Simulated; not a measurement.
# Li15Ta16O48 defect cell: relaxing the atoms and nudged elastic band, part 2 of 2

The task, for Li15Ta16O48 defect cell: 3 runs in a chain (relaxing the atoms and nudged elastic band).

DFT r2SCAN, scalar-relativistic, plane waves, PAW.

### 4 Nudged elastic band

It takes the final geometry of step 2.

Contents of input.yaml:

```yaml
crystal:
  lattice:
    - [5.154, 2.9756632874, 9.1886666666]
    - [-5.154, 2.9756632874, 9.1886666666]
    - [0.0, -5.9513265748, 9.1886666666]
  atoms:
    - { symbol: Li, position: [0.1435739583, 0.1421625848, 0.6404979748] }
    - { symbol: Li, position: [0.1421625848, 0.6404979748, 0.1435739583] }
    - { symbol: Li, position: [0.1394102449, 0.6442186361, 0.6429257547] }
    - { symbol: Li, position: [0.6404979748, 0.1435739583, 0.1421625848] }
    - { symbol: Li, position: [0.6429257547, 0.1394102449, 0.6442186361] }
    - { symbol: Li, position: [0.6442186361, 0.6429257547, 0.1394102449] }
    - { symbol: Li, position: [0.6423525602, 0.6423525602, 0.6423525602] }
    - { symbol: Li, position: [0.3920853908, 0.3920853908, 0.3920853908] }
    - { symbol: Li, position: [0.3950333061, 0.3931391762, 0.8911118216] }
    - { symbol: Li, position: [0.3931391762, 0.8911118216, 0.3950333061] }
    - { symbol: Li, position: [0.3940609942, 0.8932223104, 0.8910370912] }
    - { symbol: Li, position: [0.8911118216, 0.3950333061, 0.3931391762] }
    - { symbol: Li, position: [0.8910370912, 0.3940609942, 0.8932223104] }
    - { symbol: Li, position: [0.8932223104, 0.8910370912, 0.3940609942] }
    - { symbol: Li, position: [0.8897530172, 0.8897530172, 0.8897530172] }
    - { symbol: Ta, position: [0.0011667958, 0.0011667958, 0.0011667958] }
    - { symbol: Ta, position: [0.0030082476, 0.0050954795, 0.494728915] }
    - { symbol: Ta, position: [0.0050954795, 0.494728915, 0.0030082476] }
    - { symbol: Ta, position: [0.0011894018, 0.5001902267, 0.500908006] }
    - { symbol: Ta, position: [0.494728915, 0.0030082476, 0.0050954795] }
    - { symbol: Ta, position: [0.500908006, 0.0011894018, 0.5001902267] }
    - { symbol: Ta, position: [0.5001902267, 0.500908006, 0.0011894018] }
    - { symbol: Ta, position: [0.5004947852, 0.5004947852, 0.5004947852] }
    - { symbol: Ta, position: [0.2499177012, 0.2499177012, 0.2499177012] }
    - { symbol: Ta, position: [0.2513825175, 0.2494768828, 0.752128996] }
    - { symbol: Ta, position: [0.2494768828, 0.752128996, 0.2513825175] }
    - { symbol: Ta, position: [0.2487374906, 0.7511577922, 0.7512981895] }
    - { symbol: Ta, position: [0.752128996, 0.2513825175, 0.2494768828] }
    - { symbol: Ta, position: [0.7512981895, 0.2487374906, 0.7511577922] }
    - { symbol: Ta, position: [0.7511577922, 0.7512981895, 0.2487374906] }
    - { symbol: Ta, position: [0.7515458972, 0.7515458972, 0.7515458972] }
    - { symbol: O, position: [0.0553651287, 0.1869629954, 0.3676196365] }
    - { symbol: O, position: [0.0582865261, 0.1826135261, 0.8617173003] }
    - { symbol: O, position: [0.0580708774, 0.6817144421, 0.3608703472] }
    - { symbol: O, position: [0.0583987846, 0.6816653106, 0.8607775041] }
    - { symbol: O, position: [0.5579779828, 0.1824863287, 0.3616337626] }
    - { symbol: O, position: [0.5577051927, 0.1817794592, 0.8636897903] }
    - { symbol: O, position: [0.5585591965, 0.6816898433, 0.3619132031] }
    - { symbol: O, position: [0.5577668371, 0.6820671661, 0.8616944757] }
    - { symbol: O, position: [0.3676196365, 0.0553651287, 0.1869629954] }
    - { symbol: O, position: [0.3608703472, 0.0580708774, 0.6817144421] }
    - { symbol: O, position: [0.3616337626, 0.5579779828, 0.1824863287] }
    - { symbol: O, position: [0.3619132031, 0.5585591965, 0.6816898433] }
    - { symbol: O, position: [0.8617173003, 0.0582865261, 0.1826135261] }
    - { symbol: O, position: [0.8607775041, 0.0583987846, 0.6816653106] }
    - { symbol: O, position: [0.8636897903, 0.5577051927, 0.1817794592] }
    - { symbol: O, position: [0.8616944757, 0.5577668371, 0.6820671661] }
    - { symbol: O, position: [0.1869629954, 0.3676196365, 0.0553651287] }
    - { symbol: O, position: [0.1824863287, 0.3616337626, 0.5579779828] }
    - { symbol: O, position: [0.1826135261, 0.8617173003, 0.0582865261] }
    - { symbol: O, position: [0.1817794592, 0.8636897903, 0.5577051927] }
    - { symbol: O, position: [0.6817144421, 0.3608703472, 0.0580708774] }
    - { symbol: O, position: [0.6816898433, 0.3619132031, 0.5585591965] }
    - { symbol: O, position: [0.6816653106, 0.8607775041, 0.0583987846] }
    - { symbol: O, position: [0.6820671661, 0.8616944757, 0.5577668371] }
    - { symbol: O, position: [0.1125381293, 0.4318681045, 0.3089727732] }
    - { symbol: O, position: [0.1130965899, 0.4316436939, 0.8085118175] }
    - { symbol: O, position: [0.1079114487, 0.9238233376, 0.318563378] }
    - { symbol: O, position: [0.1115155399, 0.9327645044, 0.8085156777] }
    - { symbol: O, position: [0.6106798898, 0.4324604672, 0.3083584715] }
    - { symbol: O, position: [0.6112847081, 0.4310626247, 0.8085348354] }
    - { symbol: O, position: [0.6128620953, 0.9316122758, 0.3081737557] }
    - { symbol: O, position: [0.613564771, 0.9313035457, 0.8087398022] }
    - { symbol: O, position: [0.4318681045, 0.3089727732, 0.1125381293] }
    - { symbol: O, position: [0.4324604672, 0.3083584715, 0.6106798898] }
    - { symbol: O, position: [0.4316436939, 0.8085118175, 0.1130965899] }
    - { symbol: O, position: [0.4310626247, 0.8085348354, 0.6112847081] }
    - { symbol: O, position: [0.9238233376, 0.318563378, 0.1079114487] }
    - { symbol: O, position: [0.9316122758, 0.3081737557, 0.6128620953] }
    - { symbol: O, position: [0.9327645044, 0.8085156777, 0.1115155399] }
    - { symbol: O, position: [0.9313035457, 0.8087398022, 0.613564771] }
    - { symbol: O, position: [0.3089727732, 0.1125381293, 0.4318681045] }
    - { symbol: O, position: [0.318563378, 0.1079114487, 0.9238233376] }
    - { symbol: O, position: [0.3083584715, 0.6106798898, 0.4324604672] }
    - { symbol: O, position: [0.3081737557, 0.6128620953, 0.9316122758] }
    - { symbol: O, position: [0.8085118175, 0.1130965899, 0.4316436939] }
    - { symbol: O, position: [0.8085156777, 0.1115155399, 0.9327645044] }
    - { symbol: O, position: [0.8085348354, 0.6112847081, 0.4310626247] }
    - { symbol: O, position: [0.8087398022, 0.613564771, 0.9313035457] }
total_charge: -1
scf:
  occupations: { method: gaussian, width: 0.02 }
output:
  forces: true
  stress: false
  eigenvalues: true
hamiltonian:
  xc: r2scan
kpoints:
  mp_grid: { grid: [1, 1, 1] }
neb:
  images: 3
  f_tol: 0.04
  final_atoms:
    - { symbol: Li, position: [0.1397530143, 0.1397530143, 0.6397530143] }
    - { symbol: Li, position: [0.1411118178, 0.6431391773, 0.1450333108] }
    - { symbol: Li, position: [0.1432223069, 0.6440609928, 0.6410370954] }
    - { symbol: Li, position: [0.6450333108, 0.1411118178, 0.1431391773] }
    - { symbol: Li, position: [0.6440609928, 0.1410370954, 0.6432223069] }
    - { symbol: Li, position: [0.6420853964, 0.6420853964, 0.1420853964] }
    - { symbol: Li, position: [0.6431391773, 0.6450333108, 0.6411118178] }
    - { symbol: Li, position: [0.392162588, 0.3935739588, 0.3904979725] }
    - { symbol: Li, position: [0.1410370954, 0.1432223069, 1.1440609928] }
    - { symbol: Li, position: [0.3894102455, 0.8929257531, 0.3942186339] }
    - { symbol: Li, position: [0.3935739588, 0.8904979725, 0.892162588] }
    - { symbol: Li, position: [0.8942186339, 0.3894102455, 0.3929257531] }
    - { symbol: Li, position: [0.8904979725, 0.392162588, 0.8935739588] }
    - { symbol: Li, position: [0.892352559, 0.892352559, 0.392352559] }
    - { symbol: Li, position: [0.8929257531, 0.8942186339, 0.8894102455] }
    - { symbol: Ta, position: [0.0012981896, 0.0011577938, -0.0012625101] }
    - { symbol: Ta, position: [0.0015458958, 0.0015458958, 0.5015458958] }
    - { symbol: Ta, position: [0.0021289961, 0.4994768842, 0.0013825167] }
    - { symbol: Ta, position: [0.0011577938, 0.4987374899, 0.5012981896] }
    - { symbol: Ta, position: [0.5013825167, 0.0021289961, -0.0005231158] }
    - { symbol: Ta, position: [0.4987374899, 0.0012981896, 0.5011577938] }
    - { symbol: Ta, position: [0.4999177, 0.4999177, -8.23e-05] }
    - { symbol: Ta, position: [0.4994768842, 0.5013825167, 0.5021289961] }
    - { symbol: Ta, position: [0.2550954788, 0.2530082478, 0.2447289152] }
    - { symbol: Ta, position: [0.2511667957, 0.2511667957, 0.7511667957] }
    - { symbol: Ta, position: [0.2511894028, 0.7509080053, 0.2501902257] }
    - { symbol: Ta, position: [0.2530082478, 0.7447289152, 0.7550954788] }
    - { symbol: Ta, position: [0.7501902257, 0.2511894028, 0.2509080053] }
    - { symbol: Ta, position: [0.7447289152, 0.2550954788, 0.7530082478] }
    - { symbol: Ta, position: [0.7504947864, 0.7504947864, 0.2504947864] }
    - { symbol: Ta, position: [0.7509080053, 0.7501902257, 0.7511894028] }
    - { symbol: O, position: [0.0587398029, 0.1813035444, 0.3635647709] }
    - { symbol: O, position: [0.0585156765, 0.1827645054, 0.861515542] }
    - { symbol: O, position: [0.0585348339, 0.6810626267, 0.3612847082] }
    - { symbol: O, position: [0.0585118175, 0.6816436941, 0.8630965912] }
    - { symbol: O, position: [0.5581737531, 0.1816122765, 0.3628620949] }
    - { symbol: O, position: [0.5685633767, 0.1738233386, 0.8579114492] }
    - { symbol: O, position: [0.5583584702, 0.6824604675, 0.3606798905] }
    - { symbol: O, position: [0.5589727755, 0.6818681035, 0.8625381258] }
    - { symbol: O, position: [0.3630965912, 0.0585118175, 0.1816436941] }
    - { symbol: O, position: [0.361515542, 0.0585156765, 0.6827645054] }
    - { symbol: O, position: [0.3625381258, 0.5589727755, 0.1818681035] }
    - { symbol: O, position: [0.3579114492, 0.5685633767, 0.6738233386] }
    - { symbol: O, position: [0.8612847082, 0.0585348339, 0.1810626267] }
    - { symbol: O, position: [0.8635647709, 0.0587398029, 0.6813035444] }
    - { symbol: O, position: [0.8606798905, 0.5583584702, 0.1824604675] }
    - { symbol: O, position: [0.8628620949, 0.5581737531, 0.6816122765] }
    - { symbol: O, position: [0.1738233386, 0.3579114492, 0.0685633767] }
    - { symbol: O, position: [0.1827645054, 0.361515542, 0.5585156765] }
    - { symbol: O, position: [0.1816122765, 0.8628620949, 0.0581737531] }
    - { symbol: O, position: [0.1813035444, 0.8635647709, 0.5587398029] }
    - { symbol: O, position: [0.6818681035, 0.3625381258, 0.0589727755] }
    - { symbol: O, position: [0.6816436941, 0.3630965912, 0.5585118175] }
    - { symbol: O, position: [0.6824604675, 0.8606798905, 0.0583584702] }
    - { symbol: O, position: [0.6810626267, 0.8612847082, 0.5585348339] }
    - { symbol: O, position: [0.1136897897, 0.4317794606, 0.3077051925] }
    - { symbol: O, position: [0.1117173023, 0.4326135262, 0.808286526] }
    - { symbol: O, position: [0.111694477, 0.9320671666, 0.3077668349] }
    - { symbol: O, position: [0.1107775032, 0.9316653106, 0.8083987856] }
    - { symbol: O, position: [0.6116337597, 0.4324863286, 0.3079779847] }
    - { symbol: O, position: [0.6176196353, 0.4369629942, 0.8053651297] }
    - { symbol: O, position: [0.6119132044, 0.9316898448, 0.3085591949] }
    - { symbol: O, position: [0.6108703487, 0.9317144412, 0.8080708767] }
    - { symbol: O, position: [0.4369629942, 0.3053651297, 0.1176196353] }
    - { symbol: O, position: [0.4326135262, 0.308286526, 0.6117173023] }
    - { symbol: O, position: [0.4324863286, 0.8079779847, 0.1116337597] }
    - { symbol: O, position: [0.4317794606, 0.8077051925, 0.6136897897] }
    - { symbol: O, position: [0.9317144412, 0.3080708767, 0.1108703487] }
    - { symbol: O, position: [0.9316653106, 0.3083987856, 0.6107775032] }
    - { symbol: O, position: [0.9316898448, 0.8085591949, 0.1119132044] }
    - { symbol: O, position: [0.9320671666, 0.8077668349, 0.611694477] }
    - { symbol: O, position: [0.3083987856, 0.1107775032, 0.4316653106] }
    - { symbol: O, position: [0.308286526, 0.1117173023, 0.9326135262] }
    - { symbol: O, position: [0.3080708767, 0.6108703487, 0.4317144412] }
    - { symbol: O, position: [0.3053651297, 0.6176196353, 0.9369629942] }
    - { symbol: O, position: [0.8077668349, 0.111694477, 0.4320671666] }
    - { symbol: O, position: [0.8077051925, 0.1136897897, 0.9317794606] }
    - { symbol: O, position: [0.8085591949, 0.6119132044, 0.4316898448] }
    - { symbol: O, position: [0.8079779847, 0.6116337597, 0.9324863286] }
```

The run is started by

```console
$ dft run input.yaml --threads 8 --pin off --max-ram 16384MiB --backend cpu --events-out ev --progress --plain --runs-dir out
```

What it wrote, cut to the lines that bear on the results:

```text
Warning: neb: disabling space-group detection — the band's intermediate images generally break the endpoint symmetry, so no spatial operation reduces the k-mesh or symmetrises the density, except that a semilocal band can use its path's symmetry ahead of convergence; time reversal is [...]
Warning: RAYON_NUM_THREADS=8 ignored (pool sized by the plan → 8); use --threads N
[...]
Pseudopotentials: kind: paw
Pseudopotential: Li, paw, valence charge 3, recommended cutoff 500 eV (meta_gga), Li.paw
Pseudopotential: Ta, paw, valence charge 13, recommended cutoff 500 eV (meta_gga), Ta.paw
[...]
Crystal: 79 atoms, lattice volume = 845.536 Å³
Basis set: ecut = 500 eV, 21441 PW (Γ), exchange–correlation on 320×320×320 points (64 copies of the dense FFT grid, shifted against one another)
Bands: 350, of which v1, the nominal top of the filled ones, is band 271 counted from 1 (270 counted from 0)
Symmetry: 1 space group operations
k-points: 1
[...]
SCF iter   1: F=-189575.119344 eV  HF=-189574.546101 eV  |F-HF|=5.73e-1  |Δ(HF+E_count)|=         —  Δρ=9.91e-3  dr2=1.06e0  dr2_τ=4.29e0  ethr=1.77e-3  ⟨swp⟩=6.0  Hψ=1392  notcnv=0  defer=48
[...]
SCF iter   3: F=-189575.632128 eV  HF=-189575.637558 eV  |F-HF|=5.43e-3  |Δ(HF+E_count)|=   6.17e-3  Δρ=1.93e-3  dr2=2.24e-2  dr2_τ=2.63e-3  ethr=2.33e-5  ⟨swp⟩=3.0  Hψ=517  notcnv=0  defer=74
```

### 5 The output, continued: vneb

Output, continued, cut to the lines that bear on the results:

```text
SCF iter   4: F=-189575.637081 eV  HF=-189575.637163 eV  |F-HF|=8.20e-5  |Δ(HF+E_count)|=   3.95e-4  Δρ=3.29e-4  dr2=6.94e-4  dr2_τ=1.11e-4  ethr=4.13e-6  ⟨swp⟩=2.0  Hψ=422  notcnv=0  defer=74
[...]
NEB image 4
[...]
NEB end point (image 0): max|allowed force component| = 9.585e-3 eV/Å (the criterion of neb.relax_end_points is 1.000e-2)
[...]
SCF converged after 2 iterations
Free energy (F): -189574.314298 eV
[...]
E sigma→0 (E₀):  -189574.314298 eV
Fermi energy:    9.352838 eV
[...]
--- Forces (eV/Å), atoms counted from 1 ---
  atom   1  Li    -0.00024837     0.00033933     0.00085201
  atom   2  Li    -0.00147525     0.00212000     0.00041069
  atom   3  Li     0.00102573    -0.00059400    -0.00041670
  atom   4  Li    -0.00112077     0.00041021     0.00036149
  atom   5  Li     0.00003665     0.00187816     0.00070026
```

### 6 The output, continued: vneb

The log, continued, cut to the lines that bear on the results:

```text
  atom   6  Li     0.00044100    -0.00003302     0.00089093
  atom   7  Li    -0.00115731     0.00025177    -0.00068232
  atom   8  Li    -0.00039658    -0.00030517    -0.00252336
  atom   9  Li    -0.00218109    -0.00724166     0.00730142
  atom  10  Li    -0.00419322     0.00432471    -0.00278910
  atom  11  Li    -0.00008145    -0.00039400    -0.00229503
  atom  12  Li    -0.00401722    -0.00095018     0.00134439
[...]
    - { symbol: O, position: [0.30520988741565236, 0.6189621014384978, 0.9363511645552515] }
    - { symbol: O, position: [0.8089176165242653, 0.11181342080660284, 0.43233696945481964] }
    - { symbol: O, position: [0.8073269785984788, 0.11188507214484766, 0.9329308399090908] }
    - { symbol: O, position: [0.8059245506458222, 0.6133400014084115, 0.4363640264834784] }
    - { symbol: O, position: [0.8067731692447048, 0.6133296695289416, 0.9330161516990509] }
```

It took 23 min on 8 threads of Intel Xeon Platinum 8488C (Sapphire Rapids), shared host; peak memory 8.1 GiB.

### 7 Images and barrier

Images 0 and 4 are the ends. Energies count from image 0; the path length is the program's own measure over all atoms.

| image | path (Å) | energy (eV) | Li9 x y z (Å) | band force (eV/Å) |
| --- | --- | --- | --- | --- |
| 0 | 0.000 | 0.0000 | 0.01 -2.96 15.43 | - |
| 1 | 1.284 | 0.4468 | 0.05 -3.27 14.24 | 0.012 |
| 2* | 2.568 | 1.3251 | 0.07 -4.37 13.74 | 0.032 |
| 3 | 3.483 | 0.6396 | -0.01 -5.19 13.40 | 0.023 |
| 4 | 4.398 | 0.0000 | -0.01 -5.96 13.12 | - |

The star marks the climbing image.

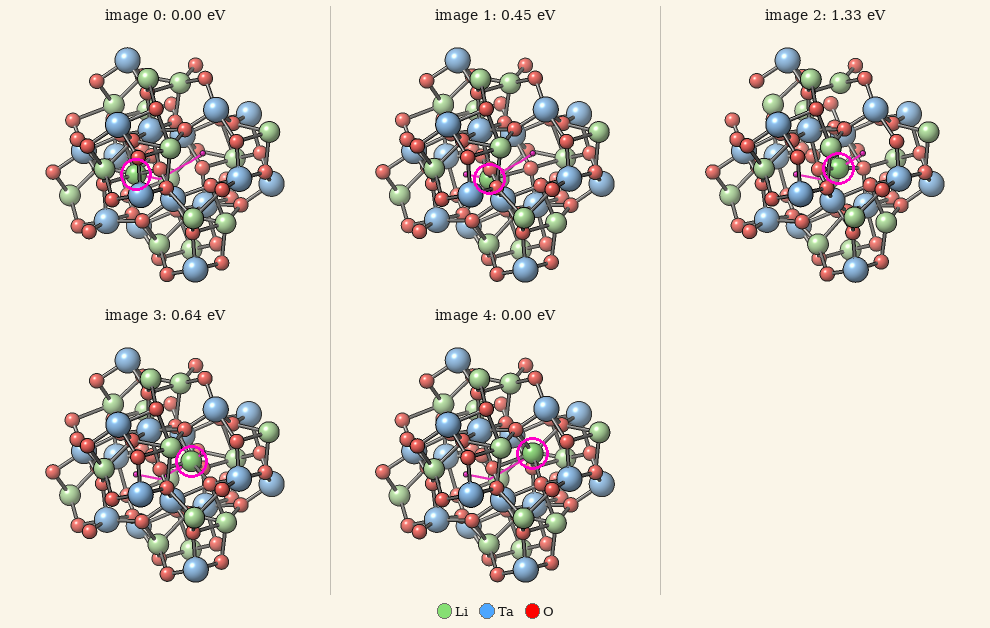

Snapshots along the band, viewed from a free direction. Ringed: Li9. The magenta line is the track of the ringed atom over the whole band, with dots at its ends. Each atom of the cell is drawn once, at one copy chosen for all pictures, so bonds across the cell's faces may be missing; the others are paled. Sticks join atoms closer than a bonding distance in each image.

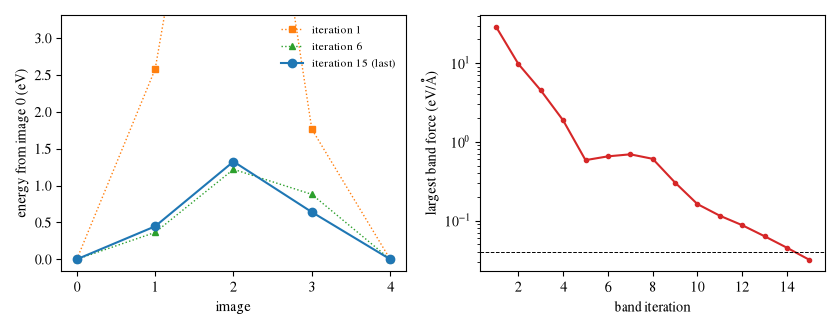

Left: energy of each image for early iterations and the last one (lines only join the points; early values far above the last band run off the scale). Right: the largest band force by iteration, with the threshold dashed.

The top of the band by iteration:

| iteration | highest image above image 0 (eV) | largest band force (eV/Å) |
| --- | --- | --- |
| 1 | 8.7068 | 29.118 |
| 3 | 2.0226 | 4.518 |
| 5 | 1.3004 | 0.586 |
| 7 | 1.3582 | 0.694 |
| 9 | 1.3590 | 0.304 |
| 11 | 1.3333 | 0.115 |
| 13 | 1.3267 | 0.063 |
| 15 | 1.3251 | 0.032 |

Positions (Å) of image 2:

```xyz
79
Lattice="5.154 2.976 9.189 -5.154 2.976 9.189 0.000 -5.951 9.189" Properties=species:S:1:pos:R:3 pbc="T T T" image=2 dE=1.3251
Li    0.014   -2.995    8.366
Li   -2.569    1.463    8.546
Li   -2.584   -1.456   13.163
Li    2.576    1.504    8.551
Li    2.604   -1.487   13.131
Li    0.013    2.914   13.086
Li   -0.018   -0.032   17.714
Li    0.003    0.055   10.834
Li    0.075   -4.372   13.742
Li   -2.587    1.448   15.422
Li   -2.573   -1.470   19.977
Li    2.594    1.448   15.421
Li    2.579   -1.543   20.001
Li    0.010    2.997   20.043
Li   -0.009    0.077   24.612
Ta    0.002    0.015    0.025
Ta   -0.009   -2.917    4.652
Ta   -2.671    1.462    4.645
Ta   -2.566   -1.502    9.200
Ta    2.688    1.509    4.586
Ta    2.587   -1.468    9.195
Ta   -0.007    2.973    9.199
Ta   -0.015   -0.010   13.808
Ta   -0.002    0.027    6.946
Ta    0.033   -2.929   11.439
Ta   -2.594    1.481   11.515
Ta   -2.532   -1.523   16.102
Ta    2.587    1.505   11.531
Ta    2.527   -1.528   16.088
Ta    0.008    2.954   16.124
Ta    0.037    0.031   20.682
O    -0.659   -1.473    5.637
O    -0.653   -4.404   10.122
O    -3.213    0.037   10.124
O    -3.271   -2.916   14.717
O     1.942    0.032   10.140
O     2.026   -2.892   14.662
O    -0.667    1.535   14.725
O    -0.635   -1.434   19.321
O     1.459    0.353    5.512
O     1.571   -2.815   10.071
O    -1.023    1.658   10.142
O    -1.093   -1.279   14.689
O     4.126    1.665   10.131
O     4.146   -1.302   14.726
O     1.507    3.075   14.729
O     1.605    0.140   19.346
O    -1.147    1.195    5.726
O    -0.914   -1.682   10.138
O    -3.514    2.761   10.148
O    -3.521   -0.198   14.749
O     1.642    2.749   10.144
O     1.627   -0.212   14.741
O    -0.878    4.260   14.749
O    -0.908    1.277   19.302
O    -1.654   -0.235    7.886
O    -1.494   -3.290   12.550
O    -4.207    1.186   12.410
O    -4.233   -1.729   17.008
O     0.912    1.260   12.422
O     0.934   -1.684   17.077
O    -1.675    2.762   17.002
O    -1.605   -0.192   21.614
O     0.661    1.487    7.932
O     0.644   -1.412   12.413
O    -1.914    3.009   12.457
O    -1.928    0.033   17.016
O     3.120    3.040   12.450
O     3.196    0.038   17.013
O     0.639    4.479   17.055
O     0.663    1.524   21.624
O     1.038   -1.333    7.804
O     1.159   -4.178   12.329
O    -1.561    0.158   12.410
O    -1.617   -2.823   17.096
O     3.593    0.167   12.433
O     3.584   -2.817   17.019
O     0.993    1.626   17.051
O     0.997   -1.327   21.622
```

### 8 Summary of results

This closing draws on all 2 parts.

```
step  energy above the lowest (eV)  gap on the mesh (eV)  time
   2                         0.000                  4.44  80 s
   3                         0.000                  4.44  84 s
```

```
                    quantity                  value
            barrier forwards                1.33 eV
           barrier backwards                1.33 eV
second end relative to first               0.000 eV
               highest image  2 of 0 to 4, climbing
             band iterations                     15
lowest curvatures at the top   -1.88 and 1.14 eV/Å²
```

What this shows: The barrier from the first end is 1.33 eV, 51 times kT at 300 K; with a typical attempt rate of 10^13 per second that is roughly 10^-9 events a second. The two ends lie within 1 meV of each other. The test of curvatures at the top gave "unresolved", so the point may be no simple saddle. These runs have no spin-orbit coupling; with Ta it would split and shift bands.

These are semilocal Kohn-Sham gaps, which aren't the measured quantity. Such gaps usually fall short of the measured ones.
